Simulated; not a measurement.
## CO: geometry relaxation

The run: geometry relaxation of CO. Method and program: RKS PBE0-D4/def2-TZVP.

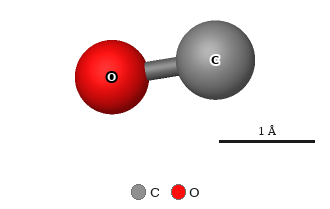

Figure 1. The starting structure (ball-and-stick view, seen at an oblique angle).

## Input file
```yaml
crystal:
  periodic: [false, false, false]
  atoms:
    - {symbol: C, position_ang: [-0.363447, -0.100941, -2.404901]}
    - {symbol: O, position_ang: [0.298062, 0.107879, -3.288120]}
basis:
  gaussian: {orbitals: def2-TZVP}
hamiltonian: {xc: pbe0, dispersion: d4}
relax: {f_tol: 0.005, max_steps: 200}
```

Run on 4 threads of Intel Xeon, 63 GiB of memory available, shared host.

Launch command:
```bash
dft run in.yaml --threads 4 --pin off --events-out ev --progress --plain --max-ram 9574MiB
```

## What the program printed
```
Functional definition: PBE0
  name "PBE0"
  cite "Adamo & Barone, J. Chem. Phys. 110, 6158 (1999) doi:10.1063/1.478522"
  cite "Perdew, Burke & Ernzerhof, Phys. Rev. Lett. 77, 3865 (1996) doi:10.1103/PhysRevLett.77.3865"
  parent pbe
  parameter a = 0.25
  parameter kappa = 0.804
  parameter beta = 0.06672455060314922
  exchange = (1 - a)*pbe_x(kappa = kappa, mu = beta*pi^2/3) + a*exact_x
  correlation = pbe_c(beta = beta)
331 factors; their error is unknown
mean field evaluation 1: about -3079.5648 eV, gradient 3.3e1 eV
mean field evaluation 2: about -3075.8295 eV, gradient 5.7e1 eV
mean field evaluation 4: about -3081.1593 eV, gradient 6.3e-1 eV
mean field evaluation 8: about -3081.1718 eV, gradient 1.5e-1 eV
mean field -3081.17183812 eV, -113.2309765575 hartree, gradient 2.2e-5 eV, S^2 0.000000; 0 other end points of the search recorded, 0 dependent functions left out
the calculation of the forces begins
reference -3081.17185406 eV, -113.2309771436 hartree; 7, 7 occupied and 55, 55 virtual orbitals, 331 factors
relax step   1: F+E_penalty+E_count = -3081.18043775 eV  Δ(F+E_penalty+E_count) = +0.000e0 eV  max|allowed force component| = 3.197e-2 eV/Å  Δτ_max = 0.0000 Å  (23 SCF iters, accepted)
these checks for a lower state are left out or cut short: starts, cluster_reference, orbital_swaps, neighbouring_geometries, increment
331 factors; their error is unknown
mean field evaluation 16: about -3081.1600 eV, gradient 1.6e-1 eV
mean field -3081.17184466 eV, -113.2309767980 hartree, gradient 1.9e-5 eV, S^2 0.000000; 0 other end points of the search recorded, 0 dependent functions left out
the calculation of the forces begins
reference -3081.17186061 eV, -113.2309773841 hartree; 7, 7 occupied and 55, 55 virtual orbitals, 331 factors
relax step   2: F+E_penalty+E_count = -3081.18044427 eV  Δ(F+E_penalty+E_count) = -6.520e-6 eV  max|allowed force component| = 5.819e-4 eV/Å  Δτ_max = 0.0002 Å  (28 SCF iters, accepted)
331 factors; their error is unknown
mean field evaluation 32: about -3075.8169 eV, gradient 5.7e1 eV
mean field -3081.17184466 eV, -113.2309767980 hartree, gradient 1.9e-5 eV, S^2 0.000000; 1 other end points of the search recorded, 0 dependent functions left out
the calculation of the forces begins
reference -3081.17186061 eV, -113.2309773841 hartree; 7, 7 occupied and 55, 55 virtual orbitals, 331 factors
Total energy: -3081.18046022 eV, -113.2312934138 hartree
Atom 0 at    -0.363543    -0.100971    -2.404772 Å, force     0.000436     0.000138    -0.000582 eV/Å
Atom 1 at     0.298158     0.107909    -3.288249 Å, force    -0.000436    -0.000138     0.000582 eV/Å
Dipole moment:     0.015663     0.004944    -0.020913 e Å
```

## Trajectory as extended XYZ (Å, eV, eV/Å), 2 frames, from step=1 to step=2
```
2
Properties=species:S:1:pos:R:3:forces:R:3 step=1 energy=-3081.18044
C    -0.3634   -0.1009   -2.4049   -0.0239  -0.0076   0.0320
O     0.2981    0.1079   -3.2881    0.0239   0.0076  -0.0320
2
Properties=species:S:1:pos:R:3:forces:R:3 step=2 energy=-3081.18044
C    -0.3635   -0.1010   -2.4048    0.0004   0.0001  -0.0006
O     0.2982    0.1079   -3.2882   -0.0004  -0.0001   0.0006
```

## Summary

| quantity | value |
| --- | --- |
| outcome | converged |
| total energy | −3081.1805 eV |
| mean-field energy | −3081.1719 eV |
| dispersion energy | −0.0086 eV |
| SCF solution under orbital rotations | stable |
| largest force (length of the vector) at the end | 0.001 eV/Å |
| dipole moment | 0.13 D |
| peak memory | 0.43 GiB |

Timing: the PBE0-D4/def2-TZVP relaxation behind this (2 atoms in its input) took 0.45 s on 4 threads of Intel Xeon Platinum 8488C. The machine was shared, so the time is rough. The program was a development build.
